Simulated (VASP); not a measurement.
**Single-point calculation, with input and output: W**

System: W (P1, 4 atoms in the cell).
Method: Kohn-Sham DFT of a periodic cell, r2SCAN, VASP PAW PBE potentials, recommended, no spin polarisation (VASP 6.6.1).

The structure derives from a Materials Project entry. It belongs to a series of runs on one base structure; here: start = NELMDL=-2; atoms moved at random by about 0.02 A.

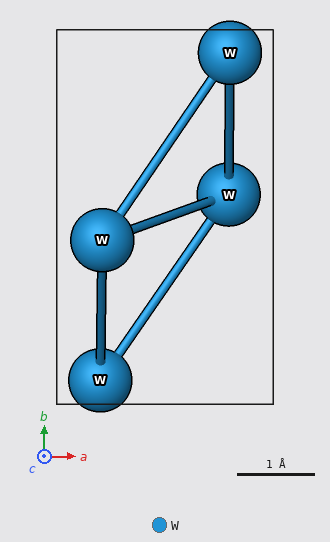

*The structure as given in the input (ball-and-stick view of the cell of the calculation, along the c axis).*

Near neighbours in the crystal (not all of them lie inside the picture): W has 12 W at 2.67 to 3.08 Å.

**INCAR**
```
SYSTEM = W
  PREC = Accurate
  ENCUT = 520
  EDIFF = 1E-6
  ISMEAR = 1
  SIGMA = 0.1
  LREAL = .False.
  LASPH = .True.
  NELM = 100
  ALGO = Normal
  ISIF = 2
  LWAVE = .False.
  LCHARG = .False.
  METAGGA = R2SCAN
  LMIXTAU = .True.
  NELMDL = -2
```

**KPOINTS**
```
Automatic mesh
0
Gamma
  7 5 5
  0 0 0
```

**POSCAR**
```
W
1.0
    2.8096620000      0.0000000000      0.0000000000
    0.0000000000      4.8638700000      0.0000000000
    0.0000000000      0.0000000000      4.9236950000
W
4
Direct
    0.8002070000      0.9389830000      0.7490860000
    0.2101270000      0.4383230000      0.7508310000
    0.2008820000      0.0639950000      0.2509330000
    0.7944190000      0.5603760000      0.2512680000
```

Run as:
```bash
cat potpaw_PBE.64/W_sv/POTCAR > POTCAR
mpirun -np 1 vasp_std > vasp.out
```

**OSZICAR**
```
N       E                     dE             d eps       ncg     rms          rms(c)
DAV:   1     0.581998277672E+03    0.58200E+03   -0.35053E+04  5808   0.205E+03
DAV:   2    -0.180863368292E+03   -0.76286E+03   -0.75429E+03  6104   0.638E+02    0.430E+01
DAV:   3    -0.203843135764E+03   -0.22980E+02   -0.36618E+02  7223   0.129E+02    0.123E+01
DAV:   4    -0.200115440668E+03    0.37277E+01   -0.16322E+01  6562   0.241E+01    0.356E+00
DAV:   5    -0.203655284459E+03   -0.35398E+01   -0.22276E+00  6998   0.993E+00    0.181E+00
DAV:   6    -0.203127565807E+03    0.52772E+00   -0.24363E-01  6583   0.420E+00    0.111E+00
DAV:   7    -0.203104918336E+03    0.22647E-01   -0.20617E-02  7119   0.127E+00    0.682E-01
DAV:   8    -0.203097277642E+03    0.76407E-02   -0.32779E-02  6470   0.162E+00    0.253E-01
DAV:   9    -0.203141687701E+03   -0.44410E-01   -0.33639E-02  6195   0.159E+00    0.119E-01
DAV:  10    -0.203138688204E+03    0.29995E-02   -0.48338E-03  6791   0.567E-01    0.760E-02
DAV:  11    -0.203142512062E+03   -0.38239E-02   -0.20325E-03  6217   0.364E-01    0.519E-02
DAV:  12    -0.203142418008E+03    0.94055E-04   -0.20617E-04  6592   0.119E-01    0.112E-02
DAV:  13    -0.203142492920E+03   -0.74912E-04   -0.15931E-05  7091   0.353E-02    0.912E-03
DAV:  14    -0.203142527627E+03   -0.34707E-04   -0.17613E-05  6102   0.380E-02    0.299E-03
DAV:  15    -0.203142526977E+03    0.64980E-06   -0.64361E-07  3507   0.695E-03
   1 F= -.20314253E+03 E0= -.20314190E+03  d E =-.187688E-02
```

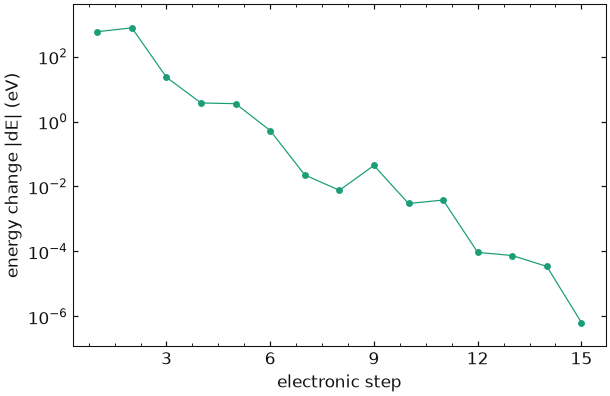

*Convergence of the self-consistent field: energy change |dE| against the electronic step.*

It takes 15 electronic steps.

**Parts of OUTCAR**
```
SYSTEM = W
   PREC = Accurate
   ENCUT = 520
   EDIFF = 1E-6
   ISMEAR = 1
   LREAL = .False.
   LASPH = .True.
   NELM = 100
   ISIF = 2
   METAGGA = R2SCAN
   NELMDL = -2

 Found     88 irreducible k-points:

 Following reciprocal coordinates:
            Coordinates               Weight
  0.000000  0.000000  0.000000      1.000000
  0.142857  0.000000  0.000000      2.000000
  0.285714  0.000000  0.000000      2.000000
  0.428571  0.000000  0.000000      2.000000
  0.000000  0.200000  0.000000      2.000000
  0.142857  0.200000  0.000000      2.000000
   k-points           NKPTS =     88   k-points in BZ     NKDIM =     88   number of bands    NBANDS=     33
   number of dos      NEDOS =    301   number of ions     NIONS =      4
   total plane-waves  NPLWV =  34560
   dimension x,y,z NGX =    24 NGY =   36 NGZ =   40
   dimension x,y,z NGXF=    48 NGYF=   72 NGZF=   80
   ions per type =               4
   NGX,Y,Z   is equivalent  to a cutoff of  14.20, 12.30, 13.51 a.u.
   NGXF,Y,Z  is equivalent  to a cutoff of  28.40, 24.61, 27.01 a.u.
 SYSTEM =  W
   PREC   = accura    normal or accurate (medium, high low for compatibility)
   ISTART =      0    job   : 0-new  1-cont  2-samecut
   ICHARG =      2    charge: 1-file 2-atom 10-const
   ISPIN  =      1    spin polarized calculation?
   LNONCOLLINEAR =      F non collinear calculations
   LSORBIT =      F    spin-orbit coupling
   LASPH  =      T    aspherical Exc in radial PAW
   ENCUT  =  520.0 eV  38.22 Ry    6.18 a.u.   5.22  9.04  9.15*2*pi/ulx,y,z
   NELM   =    100;   NELMIN=  2; NELMDL= -2     # of ELM steps
   EDIFF  = 0.1E-05   stopping-criterion for ELM
   LREAL  =      F    real-space projection
   EDIFFG = 0.1E-04   stopping-criterion for IOM
   NSW    =      0    number of steps for IOM
   IBRION =     -1    ionic relax: 0-MD 1-quasi-New 2-CG
   NFREE  =      0    steps in history (QN), initial steepest desc. (CG)
   ISIF   =      2    stress and relaxation
   ISYM   =      2    0-nonsym 1-usesym 2-fastsym
   POTIM  = 0.5000    time-step for ionic-motion
   TEBEG  =    0.0;   TEEND  =   0.0 temperature during run
   PSTRESS=    0.0 pullay stress
   NELECT =      56.0000    total number of electrons
   NUPDOWN=      -1.0000    fix difference up-down
   EMIN   =  10.00;   EMAX   =-10.00  energy-range for DOS
   EFERMI =   0.00;   METHOD = LEGACY
   ISMEAR =     1;   SIGMA  =   0.10  broadening in eV -4-tet -1-fermi 0-gaus
   EFERMI_NEDOS =   21; number of points for ismear=-14 and -15
   IALGO  =     38    algorithm
   IMIX   =      4    mixing-type and parameters
     AMIX     =   0.40;   BMIX     =  1.00
     AMIX_MAG =   1.60;   BMIX_MAG =  1.00
  volume/ion in A,a.u.               =      16.82       113.52
  Fermi-wavevector in a.u.,A,eV,Ry     =   1.539909  2.910006 32.263772  2.371320
  Thomas-Fermi vector in A             =   2.646071
   LORBIT       =      0    0 simple, 1 ext, 2 COOP (PROOUT), +10 PAW based schemes
   METAGGA = R2SCAN    functional components
   LHFCALC =     F    Hartree Fock is set to
   AEXX    =    0.0000 exact exchange contribution
   IVDW    =     0    specifies the selected vdW correction
   LEPSILON=     F    determine dielectric tensor
   LRPA    =     F    only Hartree local field effects (RPA)
 non-spin polarized calculation
 Methfessel and Paxton  Order N= 1 SIGMA  =   0.10
  energy-cutoff  :      520.00
  volume of cell :       67.29
 maximum number of plane-waves:      1827
 NGX is ok and might be reduce to    24
   NGX = 11   NGY = 19   NGZ = 19

 number of electron      56.0000006 magnetization

 Free energy of the ion-electron system (eV)
  ---------------------------------------------------
  ext. energy  EPLUGINS =         0.00000000
  ---------------------------------------------------
  free energy    TOTEN  =      -203.14252698 eV

  energy without entropy =     -203.14065010  energy(sigma->0) =     -203.14190135

 E-fermi :  10.1759     XC(G=0): -14.5329     alpha+bet :-17.1724

 val. band max:       10.1749437917   @ k =   0.4286  -0.4000  -0.2000
 cond. band min:      10.1768345953   @ k =   0.2857  -0.4000   0.0000
 fundamental gap:      0.0018908036
 Fermi energy:        10.1758749746

 k-point     1 :       0.0000    0.0000    0.0000
  band No.  band energies     occupation
      1     -65.6243      2.00000
      2     -65.5366      2.00000
      3     -65.4985      2.00000
      4     -65.4416      2.00000
      5     -29.7869      2.00000
      6     -29.7258      2.00000
      7     -29.6179      2.00000
      8     -29.3558      2.00000
      9     -28.8686      2.00000
     10     -28.7283      2.00000
     11     -28.6925      2.00000
     12     -28.6877      2.00000
     13     -28.6208      2.00000
     14     -28.5418      2.00000
     15     -28.5042      2.00000
     16     -28.4985      2.00000
     17       0.6982      2.00000
     18       4.1188      2.00000
     19       4.7334      2.00000
     20       5.1719      2.00000
     21       5.2168      2.00000
     22       8.1646      2.00000
     23       9.3506      2.00000
     24       9.5289      2.00000
     25       9.6261      2.00000
     26       9.7216      2.00000
     27       9.7400      2.00000
     28       9.9161      2.00148
     29       9.9285      2.00260
     30      10.0643      2.06666
     31      10.8584     -0.00000
     32      11.9056     -0.00000
     33      12.9560      0.00000

 k-point     2 :       0.1429    0.0000    0.0000
  band No.  band energies     occupation
      1     -65.6087      2.00000
      2     -65.5263      2.00000
      3     -65.4906      2.00000
      4     -65.4389      2.00000
      5     -29.7285      2.00000
      6     -29.6736      2.00000
      7     -29.5662      2.00000
      8     -29.3176      2.00000
      9     -28.9952      2.00000
     10     -28.8317      2.00000
     11     -28.7704      2.00000
     12     -28.7513      2.00000
     13     -28.6997      2.00000
     14     -28.6737      2.00000
     15     -28.5678      2.00000
     16     -28.5302      2.00000
     17       1.3244      2.00000
     18       4.7667      2.00000
     19       5.4046      2.00000
     20       5.4144      2.00000
     21       5.9118      2.00000
     22       8.1467      2.00000
     23       8.7809      2.00000
     24       8.8553      2.00000
     25       9.4595      2.00000
     26       9.4936      2.00000
     27       9.7738      2.00000
     28       9.9002      2.00068
     29      10.0777      2.04625
     30      10.2557      0.02082
     31      10.3963     -0.00784
     32      11.0042     -0.00000
     33      12.4868      0.00000

 k-point     3 :       0.2857    0.0000    0.0000
  band No.  band energies     occupation
      1     -65.5715      2.00000
      2     -65.5030      2.00000
      3     -65.4734      2.00000
      4     -65.4350      2.00000
      5     -29.5810      2.00000
      6     -29.5407      2.00000
      7     -29.4411      2.00000
      8     -29.2604      2.00000
      9     -29.2216      2.00000
     10     -29.1303      2.00000
     11     -29.0922      2.00000
     12     -29.0465      2.00000
     13     -28.8190      2.00000
     14     -28.7345      2.00000
     15     -28.6619      2.00000
     16     -28.6080      2.00000
     17       2.9505      2.00000
     18       5.9061      2.00000
     19       6.1904      2.00000
     20       6.8028      2.00000
     21       7.1269      2.00000
     22       7.2103      2.00000
     23       7.4318      2.00000
     24       8.2957      2.00000
     25       8.5261      2.00000
     26       9.1168      2.00000
     27       9.2299      2.00000
     28       9.5845      2.00000
     29       9.6407      2.00000
     30      10.5094     -0.00003
     31      11.6540     -0.00000
     32      11.7823     -0.00000
     33      12.3757      0.00000

 k-point     4 :       0.4286    0.0000    0.0000
  band No.  band energies     occupation
      1     -65.5374      2.00000
      2     -65.4838      2.00000
      3     -65.4603      2.00000
      4     -65.4356      2.00000
      5     -29.4768      2.00000
      6     -29.4170      2.00000
      7     -29.4051      2.00000
      8     -29.3947      2.00000
      9     -29.3619      2.00000
     10     -29.3534      2.00000
     11     -29.2383      2.00000
     12     -29.1255      2.00000
     13     -28.9036      2.00000
     14     -28.7802      2.00000
     15     -28.7699      2.00000
     16     -28.7003      2.00000
     17       4.9424      2.00000
     18       5.8632      2.00000
     19       6.3392      2.00000
     20       6.9694      2.00000
     21       7.0374      2.00000
     22       7.1094      2.00000
     23       7.5960      2.00000
     24       7.8188      2.00000
     25       8.1845      2.00000
     26       8.5170      2.00000
     27       8.8911      2.00000
     28       8.9882      2.00000
     29      10.3723     -0.01790
     30      10.4505     -0.00072
     31      10.6691     -0.00000
     32      13.3817      0.00000
     33      13.4894      0.00000

 k-point     5 :       0.0000    0.2000    0.0000
  band No.  band energies     occupation
      1     -65.6128      2.00000
      2     -65.5281      2.00000
      3     -65.5102      2.00000
      4     -65.4501      2.00000
      5     -29.6945      2.00000
      6     -29.6788      2.00000
      7     -29.5227      2.00000
      8     -29.3966      2.00000
      9     -28.8674      2.00000
     10     -28.7339      2.00000
     11     -28.7204      2.00000
     12     -28.6876      2.00000
     13     -28.6419      2.00000
     14     -28.6258      2.00000
     15     -28.5736      2.00000
     16     -28.5124      2.00000
     17       1.1106      2.00000
     18       4.4515      2.00000
     19       4.5360      2.00000
     20       5.3892      2.00000
     21       5.4674      2.00000
     22       8.2085      2.00000
     23       8.6307      2.00000
     24       8.9781      2.00000
     25       9.2920      2.00000
     26       9.3882      2.00000
     27       9.6778      2.00000
     28      10.0830      2.03202
     29      10.1819      0.89855
     30      10.3632     -0.02353
     31      11.2403     -0.00000
     32      11.6954     -0.00000
     33      12.3406      0.00000

 k-point     6 :       0.1429    0.2000    0.0000
  band No.  band energies     occupation
      1     -65.5979      2.00000
      2     -65.5186      2.00000
      3     -65.5018      2.00000
      4     -65.4465      2.00000
      5     -29.6433      2.00000
      6     -29.6364      2.00000
      7     -29.4953      2.00000
      8     -29.3583      2.00000
      9     -28.9772      2.00000
     10     -28.8663      2.00000
     11     -28.7897      2.00000
     12     -28.7450      2.00000
     13     -28.7404      2.00000
     14     -28.7004      2.00000
     15     -28.6312      2.00000
     16     -28.5405      2.00000
     17       1.7100      2.00000
     18       5.1116      2.00000
     19       5.1431      2.00000
     20       5.6566      2.00000
     21       6.0742      2.00000
     22       7.9002      2.00000
     23       8.3643      2.00000
     24       8.3821      2.00000
     25       9.0104      2.00000
     26       9.3434      2.00000
     27       9.6209      2.00000
     28       9.8983      2.00062
     29      10.1537      1.36517
     30      10.7601     -0.00000
     31      10.8428     -0.00000
     32      11.2729     -0.00000
     33      11.8571     -0.00000

 [... further k-points ...]

------------------------ aborting loop because EDIFF is reached ----------------------------------------

  FORCE on cell =-STRESS in cart. coord.  units (eV):
  Direction    XX          YY          ZZ          XY          YZ          ZX
  --------------------------------------------------------------------------------------
  -------------------------------------------------------------------------------------
  Total       -3.5114590     -2.0392347     -1.4071880      0.2022730      0.0494199      0.0292881
  in kB      -83.6124613    -48.5568631    -33.5069994      4.8163874      1.1767532      0.6973889
  external PRESSURE =     -55.2254413 kB  Pullay stress =       0.0000000 kB

 VOLUME and BASIS-vectors are now :
 -----------------------------------------------------------------------------
  energy-cutoff  :      520.00
  volume of cell :       67.29
      direct lattice vectors                 reciprocal lattice vectors
     2.809662000  0.000000000  0.000000000     0.355914697  0.000000000  0.000000000
     0.000000000  4.863870000  0.000000000     0.000000000  0.205597600  0.000000000
     0.000000000  0.000000000  4.923695000     0.000000000  0.000000000  0.203099501

 POSITION                                       TOTAL-FORCE (eV/Angst)
 -----------------------------------------------------------------------------------
      2.24831      4.56709      3.68827         0.132118      0.081195      0.122543
      0.59039      2.13195      3.69686        -0.221983      0.198819      0.030471
      0.56441      0.31126      1.23552        -0.119445     -0.317632     -0.086753
      2.23205      2.72560      1.23717         0.209310      0.037618     -0.066261
 -----------------------------------------------------------------------------------
    total drift:                               -0.000088      0.000081     -0.000113

  FREE ENERGIE OF THE ION-ELECTRON SYSTEM (eV)
  ---------------------------------------------------
  free  energy   TOTEN  =      -203.1425269767 eV

  energy  without entropy=     -203.1406501012  energy(sigma->0) =     -203.14190135
```

**CONTCAR**
```
W
   1.00000000000000
     2.8096619999999999    0.0000000000000000    0.0000000000000000
     0.0000000000000000    4.8638700000000004    0.0000000000000000
     0.0000000000000000    0.0000000000000000    4.9236950000000004
  W
     4
Direct
     0.8002070000000003    0.9389830000000003    0.7490859999999984
     0.2101270000000000    0.4383229999999969    0.7508309999999980
     0.2008820000000000    0.0639949999999985    0.2509330000000034
     0.7944189999999978    0.5603759999999980    0.2512680000000032

  0.00000000E+00  0.00000000E+00  0.00000000E+00
  0.00000000E+00  0.00000000E+00  0.00000000E+00
  0.00000000E+00  0.00000000E+00  0.00000000E+00
  0.00000000E+00  0.00000000E+00  0.00000000E+00
```

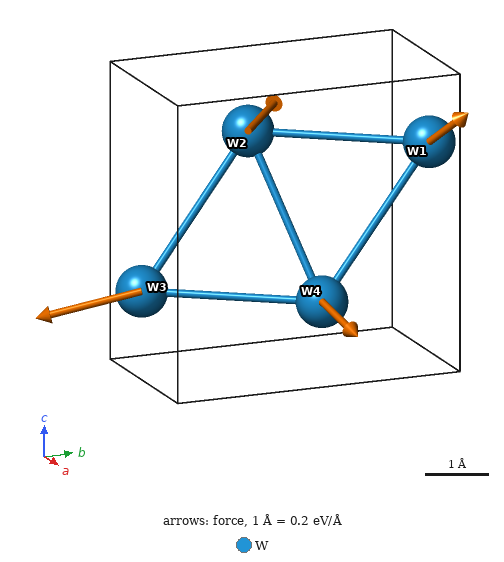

*Forces on the atoms as orange arrows (ball-and-stick view of the cell of the calculation, seen slightly off an axis; atoms are numbered from 1 in the order of the input).*

The largest act on W3 (0.35 eV/Å); W2 (0.30 eV/Å); W4 (0.22 eV/Å); W1 (0.20 eV/Å). The geometry is not a stationary point of this energy.

**Results in brief**

```json
{"quantity": "outcome", "value": "converged"}
{"quantity": "space group (tolerance 0.01 Å)", "value": "P1 (1)"}
{"quantity": "electrons treated", "value": "56"}
{"quantity": "free energy", "value": "−203.1425 eV"}
{"quantity": "Fermi energy", "value": "10.176 eV"}
{"quantity": "gap on the k-point mesh", "value": "none (metallic)"}
{"quantity": "pressure", "value": "−5.52 GPa"}
{"quantity": "largest force (length of the vector)", "value": "0.350 eV/Å"}
{"quantity": "hardware", "value": "1 thread of AMD EPYC (Zen 3), 64 GiB of memory available, shared host"}
{"quantity": "wall time", "value": "9.4 min"}
{"quantity": "peak memory", "value": "0.24 GiB"}
```

Spin–orbit coupling is left out, which matters for W.
